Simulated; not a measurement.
# InSe: electron bands, by element

A single layer of InSe with a hexagonal cell, 5.3 Å from its lowest to its highest nuclei; a = 3.996 Å in the plane. Computed with PBEsol and spin–orbit coupling (a plane-wave cutoff of 420 eV and 12 × 12 × 1 k-points). The size of the dots shows how much of each state lies on each element, as shares of the weight projected on atoms.

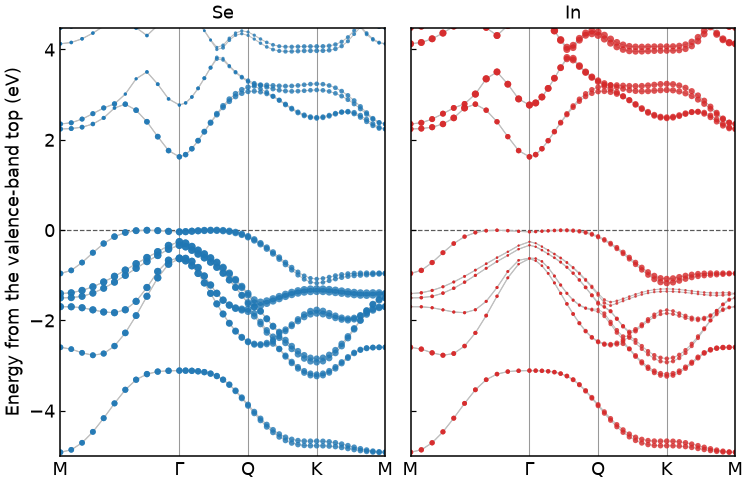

At the valence-band top, between Q and Γ (about 45 % of the way from Q), 78 % of the weight lies on Se and 22 % on In. At the conduction-band bottom, at Γ, 52 % of the weight lies on In and 48 % on Se. Along this path the valence-band top lies between Q and Γ (about 45 % of the way from Q) and the conduction-band bottom at Γ. That makes an indirect gap of 1.62 eV. Vertical transitions start at 1.66 eV, at Γ. Another maximum, between Γ and M (about 27 % of the way from Γ), lies only 5 meV lower. PBEsol as a rule gives too small a gap, so the measured one is probably larger.

Run time: 2.5 min on 4 threads of AMD EPYC (Zen 3), shared host (SCF and bands, PBEsol, spin-orbit, InSe, 4 atoms, k-mesh 12×12×1, cutoff 420 eV).
